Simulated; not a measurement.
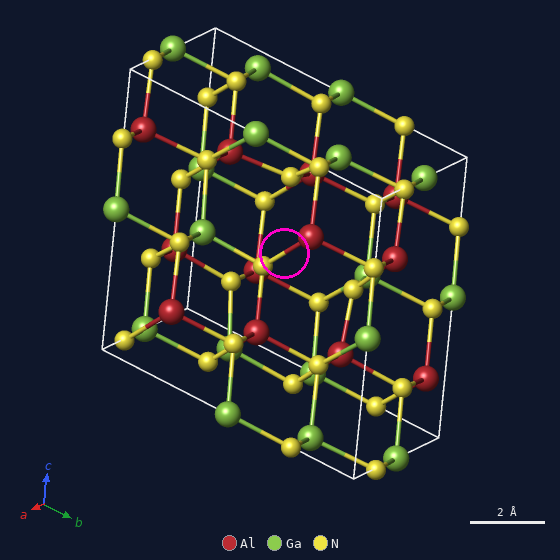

Ball-and-stick representation of a periodic structure, projected slightly off an axis. Lines trace the edges of the supercell. The host is AlGaN2, in a cell of 32 sites, and the cell carries a charge of -3. A ring marks the defect's site.

> Identify the point defect.

A gallium vacancy. Around the empty site lie four N at about 2.1 Å.

The numbers come from an electronic-structure code, DFT PBE, scalar-relativistic, plane waves, PAW, using plane waves up to 420 eV, a 2×2×2 mesh of k-points, Gaussian smearing of 0.01 eV, collinear spins.

> Does the defect leave unpaired spin?

No net moment.

The atoms were relaxed in the host's cell with the program, DFT PBE, scalar-relativistic, plane waves, PAW.

Cost: the PBE relaxation behind this (31 atoms in its input) needed 20 s of wall time on 4 threads of Intel Xeon Platinum 8581C (Emerald Rapids), with a peak memory of 1.3 GiB. The machine was shared, and the program was a development build.
